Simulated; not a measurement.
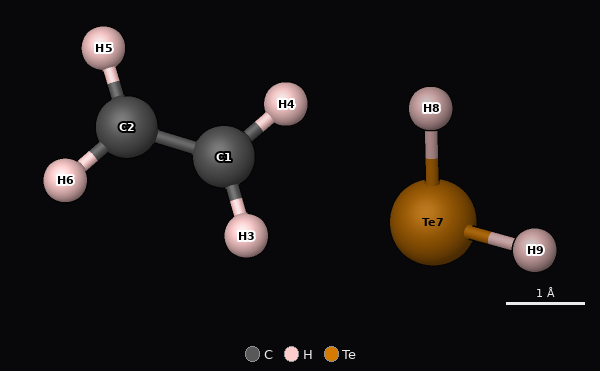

**Figure 1.** The structure as given in the input (ball-and-stick view, seen at a tilt; atoms are numbered from 1 in the order of the input).

# Run report: C$_{2}$H$_{6}$Te, geometry relaxation

The run: geometry relaxation of C$_{2}$H$_{6}$Te. Method and program: RKS PBE-D4/def2-SVP.

Figures and captions count atoms from 1; the log counts them from 0 in places.

### Log
```
Functional definition: PBE
  name "PBE"
  cite "Perdew, Burke & Ernzerhof, Phys. Rev. Lett. 77, 3865 (1996) doi:10.1103/PhysRevLett.77.3865"
  parent pbe
  parameter kappa = 0.804
  parameter beta = 0.06672455060314922
  exchange = pbe_x(kappa = kappa, mu = beta*pi^2/3)
  correlation = pbe_c(beta = beta)
984 factors; their error is unknown
mean field evaluation 1: about -9451.2473 eV, gradient 5.0e1 eV
mean field evaluation 2: about -9398.9104 eV, gradient 9.8e1 eV
mean field evaluation 4: about -9457.5510 eV, gradient 1.5e1 eV
mean field evaluation 8: about -9458.5280 eV, gradient 1.1e0 eV
mean field evaluation 16: about -9458.5025 eV, gradient 4.0e-4 eV
mean field -9458.50251191 eV, -347.5935561093 hartree, gradient 4.4e-5 eV, S^2 0.000000; 0 other end points of the search recorded, 0 dependent functions left out
the calculation of the forces begins
reference -9458.50254679 eV, -347.5935573911 hartree; 21, 21 occupied and 63, 63 virtual orbitals, 984 factors
relax step   1: F+E_penalty+E_count = -9458.61231460 eV  Δ(F+E_penalty+E_count) = +0.000e0 eV  max|allowed force component| = 8.153e-1 eV/Å  Δτ_max = 0.0000 Å  (28 SCF iters, accepted)
these checks for a lower state are left out or cut short: starts, cluster_reference, orbital_swaps, neighbouring_geometries, increment
984 factors; their error is unknown
mean field -9458.57326217 eV, -347.5961561337 hartree, gradient 5.8e-6 eV, S^2 0.000000; 0 other end points of the search recorded, 0 dependent functions left out
[... from here on the field's lines of each further geometry are left out, up to the last ...]
relax step   2: F+E_penalty+E_count = -9458.68333570 eV  Δ(F+E_penalty+E_count) = -7.102e-2 eV  max|allowed force component| = 2.291e-1 eV/Å  Δτ_max = 0.0910 Å  (28 SCF iters, accepted)
relax step   3: F+E_penalty+E_count = -9458.69364540 eV  Δ(F+E_penalty+E_count) = -1.031e-2 eV  max|allowed force component| = 1.463e-1 eV/Å  Δτ_max = 0.0517 Å  (28 SCF iters, accepted)
relax step   4: F+E_penalty+E_count = -9458.70114692 eV  Δ(F+E_penalty+E_count) = -7.502e-3 eV  max|allowed force component| = 1.373e-1 eV/Å  Δτ_max = 0.1385 Å  (28 SCF iters, accepted)
relax step   5: F+E_penalty+E_count = -9458.70197308 eV  Δ(F+E_penalty+E_count) = -8.262e-4 eV  max|allowed force component| = 1.126e-1 eV/Å  Δτ_max = 0.0251 Å  (29 SCF iters, accepted)
relax step   6: F+E_penalty+E_count = -9458.70102049 eV  Δ(F+E_penalty+E_count) = +9.526e-4 eV  max|allowed force component| = 3.776e-1 eV/Å  Δτ_max = 0.1953 Å  (27 SCF iters, rejected (line search))
relax step   7: F+E_penalty+E_count = -9458.70556327 eV  Δ(F+E_penalty+E_count) = -3.590e-3 eV  max|allowed force component| = 1.022e-1 eV/Å  Δτ_max = 0.0940 Å  (27 SCF iters, accepted)
relax step   8: F+E_penalty+E_count = -9458.70690208 eV  Δ(F+E_penalty+E_count) = -1.339e-3 eV  max|allowed force component| = 2.362e-1 eV/Å  Δτ_max = 0.0960 Å  (27 SCF iters, accepted)
relax step   9: F+E_penalty+E_count = -9458.71058879 eV  Δ(F+E_penalty+E_count) = -3.687e-3 eV  max|allowed force component| = 1.282e-1 eV/Å  Δτ_max = 0.0514 Å  (27 SCF iters, accepted)
relax step  10: F+E_penalty+E_count = -9458.71559987 eV  Δ(F+E_penalty+E_count) = -5.011e-3 eV  max|allowed force component| = 1.630e-1 eV/Å  Δτ_max = 0.1426 Å  (26 SCF iters, accepted)
relax step  11: F+E_penalty+E_count = -9458.69496414 eV  Δ(F+E_penalty+E_count) = +2.064e-2 eV  max|allowed force component| = 4.898e-1 eV/Å  Δτ_max = 0.1956 Å  (28 SCF iters, rejected (line search))
relax step  12: F+E_penalty+E_count = -9458.72122790 eV  Δ(F+E_penalty+E_count) = -5.628e-3 eV  max|allowed force component| = 4.490e-2 eV/Å  Δτ_max = 0.0978 Å  (26 SCF iters, accepted)
relax step  13: F+E_penalty+E_count = -9458.72524074 eV  Δ(F+E_penalty+E_count) = -4.013e-3 eV  max|allowed force component| = 1.473e-1 eV/Å  Δτ_max = 0.0950 Å  (28 SCF iters, accepted)
relax step  14: F+E_penalty+E_count = -9458.72578900 eV  Δ(F+E_penalty+E_count) = -5.483e-4 eV  max|allowed force component| = 4.363e-1 eV/Å  Δτ_max = 0.1463 Å  (26 SCF iters, accepted)
relax step  15: F+E_penalty+E_count = -9458.73566328 eV  Δ(F+E_penalty+E_count) = -9.874e-3 eV  max|allowed force component| = 2.080e-1 eV/Å  Δτ_max = 0.0641 Å  (28 SCF iters, accepted)
relax step  16: F+E_penalty+E_count = -9458.74068132 eV  Δ(F+E_penalty+E_count) = -5.018e-3 eV  max|allowed force component| = 1.424e-1 eV/Å  Δτ_max = 0.0498 Å  (28 SCF iters, accepted)
relax step  17: F+E_penalty+E_count = -9458.75417344 eV  Δ(F+E_penalty+E_count) = -1.349e-2 eV  max|allowed force component| = 2.518e-1 eV/Å  Δτ_max = 0.1952 Å  (26 SCF iters, accepted)
relax step  18: F+E_penalty+E_count = -9458.76346127 eV  Δ(F+E_penalty+E_count) = -9.288e-3 eV  max|allowed force component| = 5.259e-1 eV/Å  Δτ_max = 0.1969 Å  (26 SCF iters, accepted)
relax step  19: F+E_penalty+E_count = -9458.77612532 eV  Δ(F+E_penalty+E_count) = -1.266e-2 eV  max|allowed force component| = 5.011e-1 eV/Å  Δτ_max = 0.1293 Å  (26 SCF iters, accepted)
relax step  20: F+E_penalty+E_count = -9458.78774592 eV  Δ(F+E_penalty+E_count) = -1.162e-2 eV  max|allowed force component| = 5.005e-1 eV/Å  Δτ_max = 0.1950 Å  (26 SCF iters, accepted)
relax step  21: F+E_penalty+E_count = -9458.76821593 eV  Δ(F+E_penalty+E_count) = +1.953e-2 eV  max|allowed force component| = 4.179e-1 eV/Å  Δτ_max = 0.1919 Å  (26 SCF iters, rejected (line search))
relax step  22: F+E_penalty+E_count = -9458.80181389 eV  Δ(F+E_penalty+E_count) = -1.407e-2 eV  max|allowed force component| = 2.394e-2 eV/Å  Δτ_max = 0.0957 Å  (27 SCF iters, accepted)
relax step  23: F+E_penalty+E_count = -9458.80602032 eV  Δ(F+E_penalty+E_count) = -4.206e-3 eV  max|allowed force component| = 6.366e-2 eV/Å  Δτ_max = 0.0980 Å  (27 SCF iters, accepted)
relax step  24: F+E_penalty+E_count = -9458.80690658 eV  Δ(F+E_penalty+E_count) = -8.863e-4 eV  max|allowed force component| = 2.784e-1 eV/Å  Δτ_max = 0.1464 Å  (26 SCF iters, accepted)
relax step  25: F+E_penalty+E_count = -9458.80859669 eV  Δ(F+E_penalty+E_count) = -1.690e-3 eV  max|allowed force component| = 3.895e-2 eV/Å  Δτ_max = 0.0197 Å  (29 SCF iters, accepted)
the calculation of the forces begins
reference -9458.65817372 eV, -347.5992765753 hartree; 21, 21 occupied and 63, 63 virtual orbitals, 984 factors
relax step  26: F+E_penalty+E_count = -9458.80897882 eV  Δ(F+E_penalty+E_count) = -3.821e-4 eV  max|allowed force component| = 1.029e-2 eV/Å  Δτ_max = 0.0146 Å  (29 SCF iters, accepted)
```

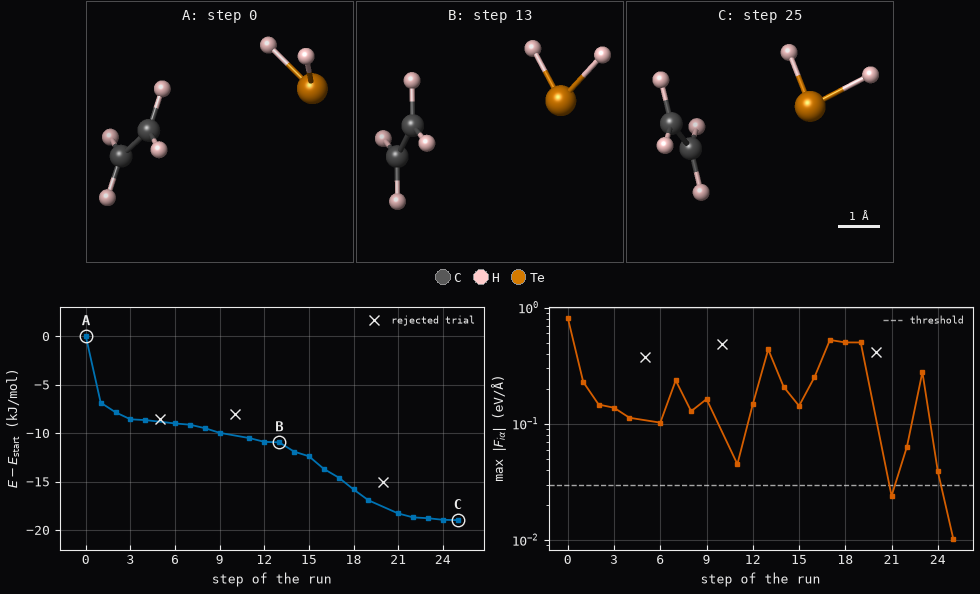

**Figure 2.** Frames of the relaxation (ball-and-stick view, seen at a tilt) above the curves, on which the letters mark them (the first geometry is step 0 here and step 1 in the log).

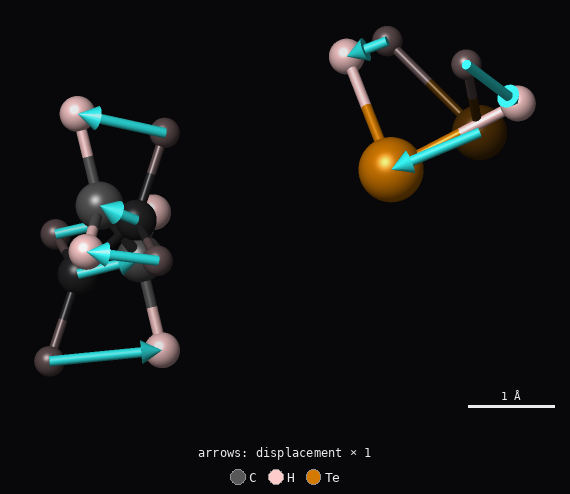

**Figure 3.** Start (faint) and end (solid) with the displacements as teal arrows, at true length (ball-and-stick view, seen at a tilt). The two geometries are laid on each other by the best rigid fit. Over 25 geometry steps the energy falls by 19.0 kJ/mol. The largest force component goes from 0.82 to 0.01 eV/Å. The line search rejected the trial steps at points 5, 10, 20 (counted from 0) and went back. The atom that moves furthest after the best rigid fit is H6 (1.32 Å). By element the largest moves are H 1.32 Å, Te 1.13 Å, C 0.76 Å. Distances before and after: Te7–H9 1.642 → 1.690 Å, Te7–H8 1.646 → 1.677 Å, C1–C2 1.317 → 1.344 Å, C1–H3 1.078 → 1.102 Å. (Atoms are counted from 1 in the order of the input.)

```
984 factors; their error is unknown
mean field -9458.65813991 eV, -347.5992753329 hartree, gradient 1.3e-5 eV, S^2 0.000000; 1 other end points of the search recorded, 0 dependent functions left out
the calculation of the forces begins
reference -9458.65817372 eV, -347.5992765753 hartree; 21, 21 occupied and 63, 63 virtual orbitals, 984 factors
Total energy: -9458.80901263 eV, -347.6048198030 hartree
Atom 0 at    -0.094014     0.839202    -1.163236 Å, force     0.003541    -0.000053     0.001253 eV/Å
Atom 1 at     0.071577    -0.477858    -1.375532 Å, force     0.001713    -0.001084     0.002128 eV/Å
Atom 2 at    -1.083846     1.318843    -1.233820 Å, force    -0.001014    -0.000646    -0.001754 eV/Å
Atom 3 at     0.753986     1.497893    -0.913246 Å, force    -0.002222     0.000194    -0.001853 eV/Å
Atom 4 at     1.062261    -0.956982    -1.309220 Å, force    -0.001504     0.001993     0.000739 eV/Å
Atom 5 at    -0.775511    -1.135709    -1.629725 Å, force    -0.001200     0.001176     0.000326 eV/Å
Atom 6 at    -0.590667    -0.390566     2.031478 Å, force    -0.010005    -0.000412    -0.008047 eV/Å
Atom 7 at     1.055552    -0.100377     1.894651 Å, force     0.010289     0.000162    -0.001071 eV/Å
Atom 8 at    -0.399338    -0.594547     3.698551 Å, force     0.000402    -0.001330     0.008278 eV/Å
Dipole moment:     0.050891     0.021603    -0.092495 e Å
```

### Trajectory as extended XYZ (Å, eV, eV/Å), 11 of the 26 frames kept, from step=1 to step=26
```
9
Properties=species:S:1:pos:R:3:forces:R:3 step=1 energy=-9458.61232
C    -0.1200    0.3409   -0.9642   -0.1427   0.3456   0.5461
C     0.1099   -0.2888   -2.0973    0.1371  -0.3229  -0.6006
H    -1.1152    0.6355   -0.6720   -0.7999   0.2237   0.2641
H     0.6694    0.5992   -0.2764    0.6482   0.1867   0.5343
H     1.1019   -0.5828   -2.4018    0.8153  -0.2335  -0.2136
H    -0.6858   -0.5368   -2.7821   -0.6532  -0.2017  -0.5287
Te   -0.3466   -0.7583    3.0644   -0.3146  -0.7160  -0.0498
H     1.0311   -0.1299    2.4181    0.4983   0.1435  -0.2601
H    -0.6447    0.7209    3.7112   -0.1884   0.5746   0.3082
9
Properties=species:S:1:pos:R:3:forces:R:3 step=3 energy=-9458.69364
C    -0.1025    0.3396   -0.9454    0.0070   0.1462  -0.0583
C     0.1072   -0.3076   -2.1009    0.0400   0.0830  -0.0609
H    -1.1131    0.6365   -0.6196    0.0033  -0.0738   0.0378
H     0.7283    0.6487   -0.2886   -0.0117  -0.0703  -0.0025
H     1.1213   -0.5666   -2.4499   -0.0169  -0.0388   0.0502
H    -0.7235   -0.5746   -2.7748   -0.0159  -0.0485   0.0346
Te   -0.3764   -0.7700    3.0537    0.0578   0.1463  -0.0057
H     1.0399   -0.1467    2.3868   -0.0619  -0.0540   0.0193
H    -0.6812    0.7406    3.7385   -0.0016  -0.0902  -0.0144
9
Properties=species:S:1:pos:R:3:forces:R:3 step=6 energy=-9458.70102 accepted=F
C    -0.0722    0.3510   -0.9813   -0.0333  -0.0266   0.0663
C     0.1251   -0.3075   -2.1336   -0.1150  -0.0472  -0.0134
H    -1.0834    0.5278   -0.5687    0.1309  -0.0017  -0.0559
H     0.7746    0.7287   -0.3812   -0.0647   0.0196  -0.0361
H     1.1386   -0.4912   -2.5295   -0.0427   0.0040  -0.0096
H    -0.7230   -0.6985   -2.7279    0.1290   0.0526   0.0508
Te   -0.5833   -0.6112    2.9013    0.0831   0.3776   0.2813
H     0.9488   -0.1567    2.3731   -0.0481  -0.0342  -0.0070
H    -0.5252    0.6574    4.0477   -0.0391  -0.3440  -0.2765
9
Properties=species:S:1:pos:R:3:forces:R:3 step=9 energy=-9458.71059
C    -0.0664    0.3633   -0.9714   -0.0159   0.0143  -0.0060
C     0.1207   -0.3216   -2.1093    0.0076  -0.0155  -0.0058
H    -1.0724    0.5529   -0.5613    0.0264   0.0013  -0.0004
H     0.7802    0.7698   -0.3927   -0.0172  -0.0021  -0.0130
H     1.1297   -0.5089   -2.5137   -0.0181  -0.0017   0.0007
H    -0.7262   -0.7249   -2.6904    0.0218   0.0062   0.0200
Te   -0.5929   -0.5870    2.8433    0.0517   0.1282   0.0862
H     0.9577   -0.1509    2.3582   -0.0399  -0.0192  -0.0020
H    -0.5306    0.6072    4.0372   -0.0163  -0.1114  -0.0797
9
Properties=species:S:1:pos:R:3:forces:R:3 step=11 energy=-9458.69496 accepted=F
C    -0.0212    0.4845   -0.9943    0.3209  -0.2477  -0.4898
C     0.1210   -0.3961   -2.0149   -0.2426   0.3563   0.4279
H    -1.0044    0.7065   -0.5507   -0.0357  -0.0051   0.0190
H     0.8434    1.0496   -0.5718   -0.2967  -0.2772  -0.1752
H     1.1062   -0.6014   -2.4652    0.0121  -0.0078   0.0134
H    -0.7434   -0.9399   -2.4581    0.2372   0.1830   0.2114
Te   -0.7146   -0.5297    2.6533    0.2519   0.3567   0.4700
H     0.8687   -0.1018    2.2883   -0.0146  -0.0807  -0.1589
H    -0.4555    0.3281    4.1135   -0.2326  -0.2777  -0.3179
9
Properties=species:S:1:pos:R:3:forces:R:3 step=13 energy=-9458.72524
C    -0.0437    0.4635   -1.0099    0.0367   0.0336   0.0116
C     0.1191   -0.3852   -2.0360   -0.0426  -0.0011   0.0123
H    -1.0374    0.7074   -0.5987    0.0093  -0.0222  -0.0127
H     0.8152    0.9642   -0.5312   -0.0174   0.0039  -0.0173
H     1.1148   -0.6143   -2.4502    0.0063  -0.0137   0.0212
H    -0.7398   -0.8845   -2.5145    0.0058   0.0018  -0.0043
Te   -0.6555   -0.4833    2.6719    0.0377   0.0982   0.1328
H     0.9379   -0.0868    2.3128   -0.0234  -0.0006   0.0036
H    -0.5106    0.3189    4.1558   -0.0124  -0.0999  -0.1473
9
Properties=species:S:1:pos:R:3:forces:R:3 step=16 energy=-9458.74068
C    -0.0522    0.5379   -1.0217    0.0433   0.0082  -0.0339
C     0.1119   -0.4315   -1.9365   -0.0498   0.0363   0.0256
H    -1.0501    0.8540   -0.6757    0.0008  -0.0085  -0.0076
H     0.8075    1.0742   -0.5832   -0.0352  -0.0244  -0.0213
H     1.1111   -0.7322   -2.2917    0.0133  -0.0145   0.0230
H    -0.7477   -0.9586   -2.3849    0.0212   0.0107   0.0325
Te   -0.6421   -0.4033    2.5166   -0.0243   0.0251   0.0784
H     0.9696   -0.0184    2.2439   -0.0029   0.0140   0.0457
H    -0.5080    0.0778    4.1332    0.0337  -0.0469  -0.1424
9
Properties=species:S:1:pos:R:3:forces:R:3 step=19 energy=-9458.77613
C    -0.0948    0.7118   -1.0666   -0.0068  -0.5011  -0.2740
C     0.0875   -0.4892   -1.6691   -0.0784   0.4759   0.2720
H    -1.0984    1.1647   -0.9374    0.1832  -0.1385  -0.0385
H     0.7569    1.3004   -0.6856   -0.0112   0.0019  -0.0331
H     1.0915   -0.9320   -1.8145   -0.1104   0.1058   0.0811
H    -0.7619   -1.0832   -2.0503    0.0223   0.0657   0.0246
Te   -0.5629   -0.3970    2.2015    0.0332   0.0242   0.0835
H     1.0691   -0.0049    2.1340   -0.0107  -0.0047  -0.0321
H    -0.4870   -0.2707    3.8878   -0.0213  -0.0292  -0.0836
9
Properties=species:S:1:pos:R:3:forces:R:3 step=21 energy=-9458.76822 accepted=F
C    -0.0900    0.8043   -1.0998    0.2187  -0.4135  -0.0627
C     0.0758   -0.4966   -1.4377   -0.0444   0.4179   0.0365
H    -1.0822    1.2792   -1.0745   -0.0726  -0.0001  -0.0572
H     0.7627    1.4554   -0.8266   -0.0873  -0.1383  -0.0350
H     1.0708   -0.9755   -1.4613   -0.0450   0.0751   0.0228
H    -0.7758   -1.1364   -1.7308    0.0272   0.0666   0.0710
Te   -0.6111   -0.4216    1.9769    0.3789   0.0795   0.3901
H     1.0305   -0.0404    1.9907   -0.0845  -0.0042  -0.2879
H    -0.3807   -0.4684    3.6628   -0.2909  -0.0830  -0.0777
9
Properties=species:S:1:pos:R:3:forces:R:3 step=23 energy=-9458.80602
C    -0.0899    0.8059   -1.1193    0.0117  -0.0637  -0.0238
C     0.0777   -0.4889   -1.4461   -0.0015   0.0621   0.0399
H    -1.0840    1.2824   -1.1210    0.0012  -0.0129  -0.0058
H     0.7595    1.4519   -0.8398   -0.0048  -0.0224  -0.0186
H     1.0729   -0.9648   -1.4507   -0.0190   0.0222   0.0120
H    -0.7735   -1.1324   -1.7253    0.0098   0.0239   0.0019
Te   -0.5885   -0.3930    2.0460    0.0127  -0.0009   0.0271
H     1.0509   -0.0529    1.9295   -0.0048  -0.0047  -0.0050
H    -0.4252   -0.5083    3.7265   -0.0054  -0.0036  -0.0276
9
Properties=species:S:1:pos:R:3:forces:R:3 step=26 energy=-9458.80898
C    -0.0940    0.8392   -1.1632    0.0035  -0.0001   0.0013
C     0.0716   -0.4779   -1.3755    0.0017  -0.0011   0.0021
H    -1.0838    1.3188   -1.2338   -0.0010  -0.0006  -0.0018
H     0.7540    1.4979   -0.9132   -0.0022   0.0002  -0.0019
H     1.0623   -0.9570   -1.3092   -0.0015   0.0020   0.0007
H    -0.7755   -1.1357   -1.6297   -0.0012   0.0012   0.0003
Te   -0.5907   -0.3906    2.0315   -0.0100  -0.0004  -0.0080
H     1.0556   -0.1004    1.8947    0.0103   0.0002  -0.0011
H    -0.3993   -0.5945    3.6986    0.0004  -0.0013   0.0083
```

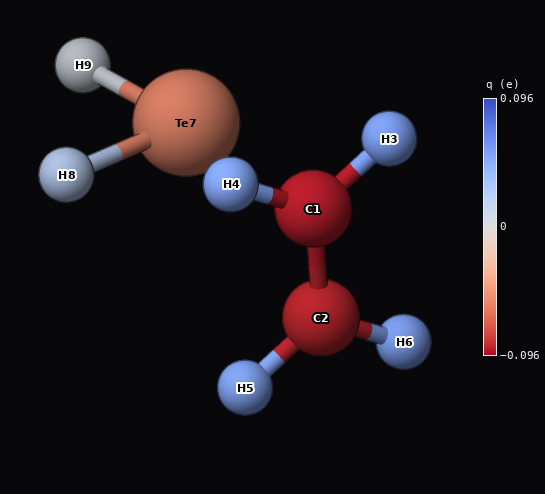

**Figure 4.** Mulliken charges, as the colour of each atom (ball-and-stick view, seen at a tilt; atoms are numbered from 1 in the order of the input; Mulliken charges depend strongly on the basis). By element: C −0.09, H +0.01 to +0.05 and Te −0.05 e.

The run was set up as follows.

### The input
```yaml
crystal:
  periodic: [false, false, false]
  atoms:
    - {symbol: C, position_ang: [-0.120000, 0.340900, -0.964200]}
    - {symbol: C, position_ang: [0.109900, -0.288800, -2.097300]}
    - {symbol: H, position_ang: [-1.115200, 0.635500, -0.672000]}
    - {symbol: H, position_ang: [0.669400, 0.599200, -0.276400]}
    - {symbol: H, position_ang: [1.101900, -0.582800, -2.401800]}
    - {symbol: H, position_ang: [-0.685800, -0.536800, -2.782100]}
    - {symbol: Te, position_ang: [-0.346600, -0.758300, 3.064400]}
    - {symbol: H, position_ang: [1.031100, -0.129900, 2.418100]}
    - {symbol: H, position_ang: [-0.644700, 0.720900, 3.711200]}
basis:
  gaussian: {orbitals: def2-SVP}
hamiltonian: {xc: pbe, dispersion: d4}
relax: {f_tol: 0.03, max_steps: 250}
```

Launched with:
```bash
dft run in.yaml --threads 4 --pin off --events-out ev --progress --plain --max-ram 9574MiB
```

### Results in brief

- outcome: converged
- total energy: −9458.8090 eV
- mean-field energy: −9458.6582 eV
- dispersion energy: −0.1508 eV
- SCF solution under orbital rotations: stable
- largest force (length of the vector) at the end: 0.013 eV/Å
- dipole moment: 0.52 D
- hardware: 4 threads of Arm Neoverse V1, 23 GiB of memory available, shared host
- wall time: 17 s (CPU time 57 s)
- peak memory: 0.12 GiB
